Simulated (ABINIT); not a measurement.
# RbH (Fm-3m): a self-consistent loop beyond G0W0, cycle by cycle, part 4 of 4

How far does self-consistency move the gap of RbH (Fm-3m)?

ABINIT 10.8.3; LDA and many-body steps on it, plane waves. Known limits of the many-body steps: not at the basis limit; no spin-orbit coupling.

So far. Step 20 (QSGW, cycle 6): Against the cycle before, the gap moves by −0.069 eV.

The database entry behind the starting cell differs from later determinations by our own check (0.1 to 0.3 % short, probably kX units), so it need not match the best structure at ambient conditions.

### 23. QSGW, cycle 7

This step: QSGW on LDA, plane waves, norm-conserving pseudopotentials.

The input, run.abi:

```
acell 3*1.0 Angstrom
rprim 
  -0.000000000000 3.018500000000 3.018500000000
  3.018500000000 -0.000000000000 3.018500000000
  3.018500000000 3.018500000000 0.000000000000
ntypat 2
znucl 37 1
natom 2
typat 1 2
xred 
  0.000000000000 0.000000000000 0.000000000000
  0.500000000000 0.500000000000 0.500000000000
pp_dirpath "pseudos"
pseudos "Rb.upf, H.upf"
ecut 31
ngkpt 4 4 4
nshiftk 1
shiftk 0 0 0
kptopt 1
chksymbreak 0
istwfk *1
occopt 1
irdwfk 1
optdriver 4
nband 36
gwcalctyp 28
ecutsigx 31
symsigma 0
nkptgw 8
kptgw 
  0.0000000000 0.0000000000 0.0000000000
  0.2500000000 0.0000000000 0.0000000000
  0.5000000000 0.0000000000 0.0000000000
  0.2500000000 0.2500000000 0.0000000000
  0.5000000000 0.2500000000 0.0000000000
  -0.2500000000 0.2500000000 0.0000000000
  0.5000000000 0.5000000000 0.0000000000
  -0.2500000000 0.5000000000 0.2500000000
bdgw 
  1 11
  1 11
  1 11
  1 11
  1 11
  1 11
  1 11
  1 11
ecuteps 3.2
irdscr 1
ppmodel 1
irdqps 1
rhoqpmix 0.3
indata_prefix "in"
outdata_prefix "out"
tmpdata_prefix "tmp"
```

Run with:

```console
$ OMP_NUM_THREADS=1 mpirun -n 4 abinit run.abi > log
```

Numbers of over 12 decimals in the logs are rounded to 6 here.

Output:

```text
.Version 10.8.3 of ABINIT. v10.8.2 released Aug 2026.

 Symmetries : space group Fm -3 m (#225); Bravais cF (face-center cubic)
[... echo of the input left out ...]
== DATASET  1 ==================================================================
-   mpi_nproc: 4, omp_nthreads: 1 (-1 if OMP is not activated)

--- !DatasetInfo
iteration_state: {dtset: 1, }
dimensions: {natom: 2, nkpt: 8, mband: 36, nsppol: 1, nspinor: 1, nspden: 1, mpw: 3119, }
cutoff_energies: {ecut:  31.0, pawecutdg:  -1.0, }
[...]
.  kptgw no:  3; Maximum DeltaE = (   0.755   0.021) for band index:  1
[...]
.  kptgw no:  7; Maximum DeltaE = (   0.557  -0.041) for band index:  1
.  kptgw no:  8; Maximum DeltaE = (  -0.541   0.019) for band index:  1

== END DATASET(S) ==============================================================
================================================================================

 -outvars: echo values of variables after computation  --------
           etotal      0.0000000000E+00
            nband          36
             nkpt           8
          spgroup         225
 [... the other variables as echoed above ...]

 Calculation completed.
```

Run time: 32 s. Hardware: 4 MPI ranks of Intel Xeon Platinum 8488C (Sapphire Rapids), shared host; peak memory 1.1 GiB; 2.1 min of CPU time.

This step gave:

| Item | Value |
| --- | --- |
| quasiparticle gap on the mesh | 6.243 eV |
| gap of the density functional on the mesh | 2.536 eV |
| k of the valence top | 0.5, 0, 0 |
| k of the conduction bottom | 0.5, 0, 0 |
| least direct quasiparticle gap on the computed points | 6.243 eV |

Against the cycle before, the gap moves by −0.048 eV.

### 24. Screening, 4×4×4 mesh, 36 bands, screening to 87.1 eV

This step: RPA screening on LDA, plane waves, norm-conserving pseudopotentials.

The input, run.abi:

```
acell 3*1.0 Angstrom
rprim 
  -0.000000000000 3.018500000000 3.018500000000
  3.018500000000 -0.000000000000 3.018500000000
  3.018500000000 3.018500000000 0.000000000000
ntypat 2
znucl 37 1
natom 2
typat 1 2
xred 
  0.000000000000 0.000000000000 0.000000000000
  0.500000000000 0.500000000000 0.500000000000
pp_dirpath "pseudos"
pseudos "Rb.upf, H.upf"
ecut 31
ngkpt 4 4 4
nshiftk 1
shiftk 0 0 0
kptopt 1
chksymbreak 0
istwfk *1
occopt 1
irdwfk 1
optdriver 3
nband 36
ecuteps 3.2
inclvkb 2
awtr 1
symchi 1
gwcalctyp 28
mbpt_sciss 3.888 eV
nqptdm 1
qptdm 
  0 0 0
indata_prefix "in"
outdata_prefix "out"
tmpdata_prefix "tmp"
```

Output:

```text
.Version 10.8.3 of ABINIT. v10.8.2 released Aug 2026.

 Symmetries : space group Fm -3 m (#225); Bravais cF (face-center cubic)
[... echo of the input left out ...]
== DATASET  1 ==================================================================
-   mpi_nproc: 4, omp_nthreads: 1 (-1 if OMP is not activated)

--- !DatasetInfo
iteration_state: {dtset: 1, }
dimensions: {natom: 2, nkpt: 8, mband: 36, nsppol: 1, nspinor: 1, nspden: 1, mpw: 3119, }
cutoff_energies: {ecut:  31.0, pawecutdg:  -1.0, }
[...]
[... chi0 elements left out ...]
 For q-point:  0.000010 0.000020 0.000030
  dielectric constant =   2.1747
  dielectric constant without local fields =   2.3929

  Average fulfillment of the sum rule on Im[epsilon] for q-point    1 :     73.95  [%]
[... wings left out ...]
== END DATASET(S) ==============================================================
================================================================================

 -outvars: echo values of variables after computation  --------
           etotal      0.0000000000E+00
            nband          36
             nkpt           8
          spgroup         225
 [... the other variables as echoed above ...]

 Calculation completed.
```

Elapsed: 2.3 s, on 4 MPI ranks; peak memory 0.13 GiB.

Numbers from this step:

```
ε∞ with local fields, on this mesh, along the program's q direction : 2.175
the same without local fields                                       : 2.393
plasma frequency                                                    : 15.83 eV
plane waves in the screening matrix                                 : 113
```

This screening uses the functional's bands under a rigid shift, the mean opening of the cycle before.

### 25. Screening, 4×4×4 mesh, 36 bands, screening to 87.1 eV

This step: RPA screening on LDA from quasiparticle energies and orbitals, plane waves, norm-conserving pseudopotentials.

Changes to run.abi since step 24:

```diff
@@ -29,7 +29,13 @@
 symchi 1
+irdqps 1
 gwcalctyp 28
-mbpt_sciss 3.888 eV
-nqptdm 1
+nqptdm 7
 qptdm 
-  0 0 0
+  0.2500000000 0.0000000000 0.0000000000
+  0.5000000000 0.0000000000 0.0000000000
+  0.2500000000 0.2500000000 0.0000000000
+  0.5000000000 0.2500000000 0.0000000000
+  -0.2500000000 0.2500000000 0.0000000000
+  0.5000000000 0.5000000000 0.0000000000
+  -0.2500000000 0.5000000000 0.2500000000
 indata_prefix "in"
```

The input, mrgscr.stdin:

```
2
merged
q0_SCR
out_SCR
1
```

Run with:

```console
$ OMP_NUM_THREADS=1 mpirun -n 4 abinit run.abi > log; mrgscr < mrgscr.stdin
```

Output:

```text
.Version 10.8.3 of ABINIT. v10.8.2 released Aug 2026.

 Symmetries : space group Fm -3 m (#225); Bravais cF (face-center cubic)
[... echo of the input left out ...]
== DATASET  1 ==================================================================
-   mpi_nproc: 4, omp_nthreads: 1 (-1 if OMP is not activated)

--- !DatasetInfo
iteration_state: {dtset: 1, }
dimensions: {natom: 2, nkpt: 8, mband: 36, nsppol: 1, nspinor: 1, nspden: 1, mpw: 3119, }
cutoff_energies: {ecut:  31.0, pawecutdg:  -1.0, }
[...]
q-point number  1        q = ( 0.250000, 0.000000, 0.000000) [r.l.u.]
--------------------------------------------------------------------------------
[... chi0 elements left out ...]
  Average fulfillment of the sum rule on Im[epsilon] for q-point    2 :    105.67  [%]

--------------------------------------------------------------------------------
  q-point number  2        q = ( 0.500000, 0.000000, 0.000000) [r.l.u.]
--------------------------------------------------------------------------------
[... chi0 elements left out ...]
  Average fulfillment of the sum rule on Im[epsilon] for q-point    3 :     92.63  [%]

 [... 5 further q-points ...]
```

The job ended after 4.1 s (4 MPI ranks; peak memory 0.47 GiB).

This step gave:

```
plasma frequency                    : 15.83 eV
plane waves in the screening matrix : 113
```

This screening reads the quasiparticle levels of the cycle before.

### 26. QSGW, cycle 8

This step: QSGW on LDA, plane waves, norm-conserving pseudopotentials.

Changes to run.abi since step 25:

```diff
@@ -23,12 +23,10 @@
 irdwfk 1
-optdriver 3
+optdriver 4
 nband 36
-ecuteps 3.2
-inclvkb 2
-awtr 1
-symchi 1
-irdqps 1
 gwcalctyp 28
-nqptdm 7
-qptdm 
+ecutsigx 31
+symsigma 0
+nkptgw 8
+kptgw 
+  0.0000000000 0.0000000000 0.0000000000
   0.2500000000 0.0000000000 0.0000000000
@@ -40,2 +38,16 @@
   -0.2500000000 0.5000000000 0.2500000000
+bdgw 
+  1 11
+  1 11
+  1 11
+  1 11
+  1 11
+  1 11
+  1 11
+  1 11
+ecuteps 3.2
+irdscr 1
+ppmodel 1
+irdqps 1
+rhoqpmix 0.3
 indata_prefix "in"
```

Run with:

```console
$ OMP_NUM_THREADS=1 mpirun -n 4 abinit run.abi > log
```

Output:

```text
.Version 10.8.3 of ABINIT. v10.8.2 released Aug 2026.

 Symmetries : space group Fm -3 m (#225); Bravais cF (face-center cubic)
[... echo of the input left out ...]
== DATASET  1 ==================================================================
-   mpi_nproc: 4, omp_nthreads: 1 (-1 if OMP is not activated)

--- !DatasetInfo
iteration_state: {dtset: 1, }
dimensions: {natom: 2, nkpt: 8, mband: 36, nsppol: 1, nspinor: 1, nspden: 1, mpw: 3119, }
cutoff_energies: {ecut:  31.0, pawecutdg:  -1.0, }
[...]
.  kptgw no:  3; Maximum DeltaE = (  -0.638   0.110) for band index:  1
[...]
.  kptgw no:  7; Maximum DeltaE = (  -0.549   0.074) for band index:  1
.  kptgw no:  8; Maximum DeltaE = (   0.576   0.064) for band index:  1

== END DATASET(S) ==============================================================
================================================================================

 -outvars: echo values of variables after computation  --------
           etotal      0.0000000000E+00
            nband          36
             nkpt           8
          spgroup         225
 [... the other variables as echoed above ...]

 Calculation completed.
```

It took 33 s on 4 MPI ranks; peak memory 1.1 GiB.

This step gave:

```
quasiparticle gap on the mesh                         : 6.218 eV
gap of the density functional on the mesh             : 2.536 eV
k of the valence top                                  : 0.5, 0, 0
k of the conduction bottom                            : 0.5, 0, 0
least direct quasiparticle gap on the computed points : 6.218 eV
```

Against the cycle before, the gap moves by −0.025 eV.

### 27. Screening, 4×4×4 mesh, 36 bands, screening to 87.1 eV

This step: RPA screening on LDA, plane waves, norm-conserving pseudopotentials.

The input, run.abi:

```
acell 3*1.0 Angstrom
rprim 
  -0.000000000000 3.018500000000 3.018500000000
  3.018500000000 -0.000000000000 3.018500000000
  3.018500000000 3.018500000000 0.000000000000
ntypat 2
znucl 37 1
natom 2
typat 1 2
xred 
  0.000000000000 0.000000000000 0.000000000000
  0.500000000000 0.500000000000 0.500000000000
pp_dirpath "pseudos"
pseudos "Rb.upf, H.upf"
ecut 31
ngkpt 4 4 4
nshiftk 1
shiftk 0 0 0
kptopt 1
chksymbreak 0
istwfk *1
occopt 1
irdwfk 1
optdriver 3
nband 36
ecuteps 3.2
inclvkb 2
awtr 1
symchi 1
gwcalctyp 28
mbpt_sciss 3.864 eV
nqptdm 1
qptdm 
  0 0 0
indata_prefix "in"
outdata_prefix "out"
tmpdata_prefix "tmp"
```

Output:

```text
.Version 10.8.3 of ABINIT. v10.8.2 released Aug 2026.

 Symmetries : space group Fm -3 m (#225); Bravais cF (face-center cubic)
[... echo of the input left out ...]
== DATASET  1 ==================================================================
-   mpi_nproc: 4, omp_nthreads: 1 (-1 if OMP is not activated)

--- !DatasetInfo
iteration_state: {dtset: 1, }
dimensions: {natom: 2, nkpt: 8, mband: 36, nsppol: 1, nspinor: 1, nspden: 1, mpw: 3119, }
cutoff_energies: {ecut:  31.0, pawecutdg:  -1.0, }
[...]
[... chi0 elements left out ...]
 For q-point:  0.000010 0.000020 0.000030
  dielectric constant =   2.1772
  dielectric constant without local fields =   2.3960

  Average fulfillment of the sum rule on Im[epsilon] for q-point    1 :     73.89  [%]
[... wings left out ...]
== END DATASET(S) ==============================================================
================================================================================

 -outvars: echo values of variables after computation  --------
           etotal      0.0000000000E+00
            nband          36
             nkpt           8
          spgroup         225
 [... the other variables as echoed above ...]

 Calculation completed.
```

It took 2.3 s on 4 MPI ranks; peak memory 0.13 GiB.

Numbers from this step:

```
ε∞ with local fields, on this mesh, along the program's q direction : 2.177
the same without local fields                                       : 2.396
plasma frequency                                                    : 15.83 eV
plane waves in the screening matrix                                 : 113
```

This screening uses the functional's bands under a rigid shift, the mean opening of the cycle before.

### 28. Screening, 4×4×4 mesh, 36 bands, screening to 87.1 eV

This step: RPA screening on LDA from quasiparticle energies and orbitals, plane waves, norm-conserving pseudopotentials.

Changes to run.abi since step 27:

```diff
@@ -29,7 +29,13 @@
 symchi 1
+irdqps 1
 gwcalctyp 28
-mbpt_sciss 3.864 eV
-nqptdm 1
+nqptdm 7
 qptdm 
-  0 0 0
+  0.2500000000 0.0000000000 0.0000000000
+  0.5000000000 0.0000000000 0.0000000000
+  0.2500000000 0.2500000000 0.0000000000
+  0.5000000000 0.2500000000 0.0000000000
+  -0.2500000000 0.2500000000 0.0000000000
+  0.5000000000 0.5000000000 0.0000000000
+  -0.2500000000 0.5000000000 0.2500000000
 indata_prefix "in"
```

mrgscr.stdin is that of step 25.

Run with:

```console
$ OMP_NUM_THREADS=1 mpirun -n 4 abinit run.abi > log; mrgscr < mrgscr.stdin
```

Output:

```text
.Version 10.8.3 of ABINIT. v10.8.2 released Aug 2026.

 Symmetries : space group Fm -3 m (#225); Bravais cF (face-center cubic)
[... echo of the input left out ...]
== DATASET  1 ==================================================================
-   mpi_nproc: 4, omp_nthreads: 1 (-1 if OMP is not activated)

--- !DatasetInfo
iteration_state: {dtset: 1, }
dimensions: {natom: 2, nkpt: 8, mband: 36, nsppol: 1, nspinor: 1, nspden: 1, mpw: 3119, }
cutoff_energies: {ecut:  31.0, pawecutdg:  -1.0, }
[...]
q-point number  1        q = ( 0.250000, 0.000000, 0.000000) [r.l.u.]
--------------------------------------------------------------------------------
[... chi0 elements left out ...]
  Average fulfillment of the sum rule on Im[epsilon] for q-point    2 :    105.65  [%]

--------------------------------------------------------------------------------
  q-point number  2        q = ( 0.500000, 0.000000, 0.000000) [r.l.u.]
--------------------------------------------------------------------------------
[... chi0 elements left out ...]
  Average fulfillment of the sum rule on Im[epsilon] for q-point    3 :     92.62  [%]

 [... 5 further q-points ...]
```

It took 4.6 s on 4 MPI ranks; peak memory 0.47 GiB.

Numbers from this step:

```
plasma frequency                    : 15.83 eV
plane waves in the screening matrix : 113
```

This screening reads the quasiparticle levels of the cycle before.

### 29. QSGW, cycle 9

This step: QSGW on LDA, plane waves, norm-conserving pseudopotentials.

Changes to run.abi since step 28:

```diff
@@ -23,12 +23,10 @@
 irdwfk 1
-optdriver 3
+optdriver 4
 nband 36
-ecuteps 3.2
-inclvkb 2
-awtr 1
-symchi 1
-irdqps 1
 gwcalctyp 28
-nqptdm 7
-qptdm 
+ecutsigx 31
+symsigma 0
+nkptgw 8
+kptgw 
+  0.0000000000 0.0000000000 0.0000000000
   0.2500000000 0.0000000000 0.0000000000
@@ -40,2 +38,16 @@
   -0.2500000000 0.5000000000 0.2500000000
+bdgw 
+  1 11
+  1 11
+  1 11
+  1 11
+  1 11
+  1 11
+  1 11
+  1 11
+ecuteps 3.2
+irdscr 1
+ppmodel 1
+irdqps 1
+rhoqpmix 0.3
 indata_prefix "in"
```

Run with:

```console
$ OMP_NUM_THREADS=1 mpirun -n 4 abinit run.abi > log
```

Output:

```text
.Version 10.8.3 of ABINIT. v10.8.2 released Aug 2026.

 Symmetries : space group Fm -3 m (#225); Bravais cF (face-center cubic)
[... echo of the input left out ...]
== DATASET  1 ==================================================================
-   mpi_nproc: 4, omp_nthreads: 1 (-1 if OMP is not activated)

--- !DatasetInfo
iteration_state: {dtset: 1, }
dimensions: {natom: 2, nkpt: 8, mband: 36, nsppol: 1, nspinor: 1, nspden: 1, mpw: 3119, }
cutoff_energies: {ecut:  31.0, pawecutdg:  -1.0, }
[...]
.  kptgw no:  3; Maximum DeltaE = (   0.609  -0.024) for band index:  1
[...]
.  kptgw no:  7; Maximum DeltaE = (   0.690   0.026) for band index:  1
.  kptgw no:  8; Maximum DeltaE = (  -0.490   0.048) for band index:  1

== END DATASET(S) ==============================================================
================================================================================

 -outvars: echo values of variables after computation  --------
           etotal      0.0000000000E+00
            nband          36
             nkpt           8
          spgroup         225
 [... the other variables as echoed above ...]

 Calculation completed.
```

Elapsed: 33 s, on 4 MPI ranks; peak memory 1.1 GiB; 2.2 min of CPU time.

This step gave:

```
quasiparticle gap on the mesh                         : 6.207 eV
gap of the density functional on the mesh             : 2.536 eV
k of the valence top                                  : 0.5, 0, 0
k of the conduction bottom                            : 0.5, 0, 0
least direct quasiparticle gap on the computed points : 6.207 eV
```

Against the cycle before, the gap moves by −0.011 eV.

### 30. Side by side

Times are wall times on 4 MPI ranks of Intel Xeon Platinum 8488C (Sapphire Rapids), shared host, good to a factor of about two. A run's time includes the screening step that it read.

| run | mesh | bands | screening cutoff (eV) | DFT gap (eV) | gap on the mesh (eV) | direct (eV) | ε∞ used | time |
| --- | --- | --- | --- | --- | --- | --- | --- | --- |
| G0W0 | 4×4×4 | 36 | 87.1 | 2.536 | 4.939 | 4.939 | 2.90 | 7.9 s |
| QSGW, cycle 1 | 4×4×4 | 36 | 87.1 | 2.536 | 5.559 | 5.559 | 2.90 | 38 s |
| QSGW, cycle 2 | 4×4×4 | 36 | 87.1 | 2.536 | 6.280 | 6.280 | 2.26 | 40 s |
| QSGW, cycle 3 | 4×4×4 | 36 | 87.1 | 2.536 | 6.452 | 6.452 | 2.18 | 40 s |
| QSGW, cycle 4 | 4×4×4 | 36 | 87.1 | 2.536 | 6.432 | 6.432 | 2.16 | 40 s |
| QSGW, cycle 5 | 4×4×4 | 36 | 87.1 | 2.536 | 6.360 | 6.360 | 2.16 | 40 s |
| QSGW, cycle 6 | 4×4×4 | 36 | 87.1 | 2.536 | 6.291 | 6.291 | 2.17 | 39 s |
| QSGW, cycle 7 | 4×4×4 | 36 | 87.1 | 2.536 | 6.243 | 6.243 | 2.17 | 38 s |
| QSGW, cycle 8 | 4×4×4 | 36 | 87.1 | 2.536 | 6.218 | 6.218 | 2.17 | 39 s |
| QSGW, cycle 9 | 4×4×4 | 36 | 87.1 | 2.536 | 6.207 | 6.207 | 2.18 | 40 s |

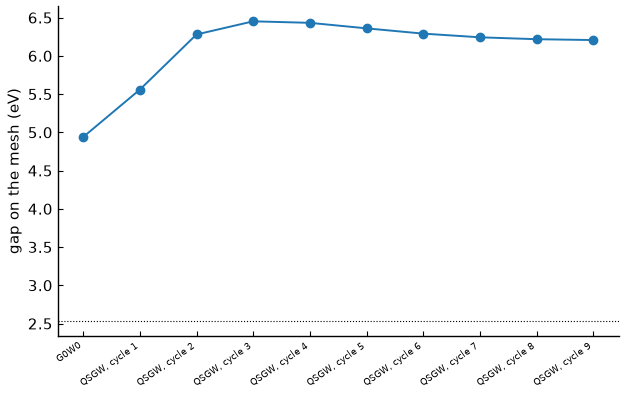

The gap through the cycles; the dotted line is the starting gap.

### 31. Outcome

```json
{"G0W0": "4.939 eV", "QSGW, cycle 1": "5.559 eV", "QSGW, cycle 2": "6.280 eV", "QSGW, cycle 3": "6.452 eV", "QSGW, cycle 4": "6.432 eV", "QSGW, cycle 5": "6.360 eV", "QSGW, cycle 6": "6.291 eV", "QSGW, cycle 7": "6.243 eV", "QSGW, cycle 8": "6.218 eV", "QSGW, cycle 9": "6.207 eV", "known limits": "not at the basis limit; no spin-orbit coupling"}
```

**Reading.** Only the bands that the input lists are updated; the others, empty or deep, keep the functional's energies or take a rigid shift. QSGW ends at 6.21 eV, +1.27 eV from G0W0, after 9 cycles that took 5.8 min beside the first screening; the last moved the gap by 0.011 eV. Bands and cutoff are finite, so the gap is not at the basis limit. The miss can reach some tenths of an eV and take either sign; the mesh is an error of its own. In the updated screening the q = 0 part is built from Kohn-Sham bands under a rigid shift, the other q from the quasiparticle levels. The many-body steps are scalar-relativistic: spin-orbit coupling is not in them.

[Paths, hosts, dates, memory and timing lines, banners, echoed tables and standing remarks are left out of the program output.]

[Logs are printed without paths, hosts, clocks, repeated set-up lines and the standing remarks that a program may print on its own settings, such as how far it seeks lower states.]

[Runs of the session that timed out or met a known fault of the program may be left out.]

[Hosts, paths, dates, database ids (printed as entryN), source tags and the programs' standing remarks are cut or masked in the printed files.]

[G0W0 gaps are taken among the corrected bands and points alone; a level outside them can change the order at an edge.]

[Where the unnamed code stands beside ABINIT at settings called matched, ABINIT's density can come from a denser mesh and the files from another edition; pairs whose starting gaps differed by over 0.03 eV were left out, so agreement reads better than it is.]
